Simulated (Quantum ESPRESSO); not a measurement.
# BaF₂: infrared lines

Frankdicksonite (BaF₂) in the cubic space group Fm3̄m, a = 6.200 Å. Zone-centre modes computed with vdW-DF-cx in Quantum ESPRESSO (a plane-wave cutoff of 612 eV and 8 × 8 × 8 k-points), at the computed lattice constants. Each line is drawn with a width of 6 cm⁻¹, chosen for the plot; the lines are those of transverse modes, and the longitudinal ones of polar modes lie higher.

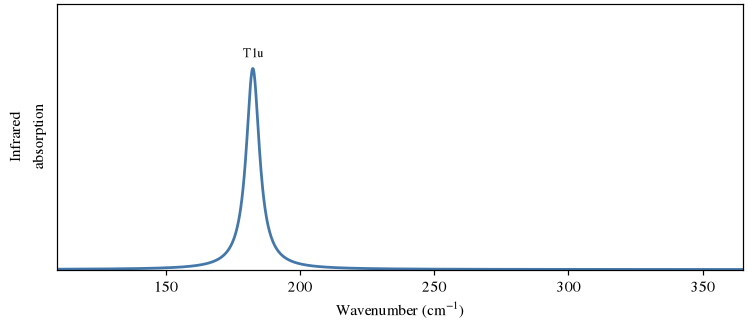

The primitive cell has three atoms, so there are 6 optical modes at the zone centre; they fall on two frequencies. Only the T1u mode at 182.5 cm⁻¹ shows in the infrared spectrum.

| frequency (cm⁻¹) | modes | symmetry | infrared (strongest = 100) |
| --- | --- | --- | --- |
| 182.5 | 3 | T1u | 100 |
| 243.0 | 3 | T2g | 0 |

Measured cost of this study's runs, whether or not they are used above (vdW-DF-cx, BaF2, 3 atoms, k-mesh 8×8×8, cutoff 45 Ry), on shared hosts:

| program | run | hardware | wall time |
| --- | --- | --- | --- |
| Quantum ESPRESSO's pw.x | SCF | 4 MPI ranks of Arm Neoverse V1 | 31 s |
| Quantum ESPRESSO's ph.x | phonons by linear response | 4 MPI ranks of Arm Neoverse V1 | 3.9 min |
| Quantum ESPRESSO's dynmat.x | zone-centre modes, IR and Raman | 1 thread of Arm Neoverse V1 | 0.47 s |

Each time is that of one step. Some steps read the files of earlier runs, which need not all be listed here.

[This study's Quantum ESPRESSO runs used version 7.5.]
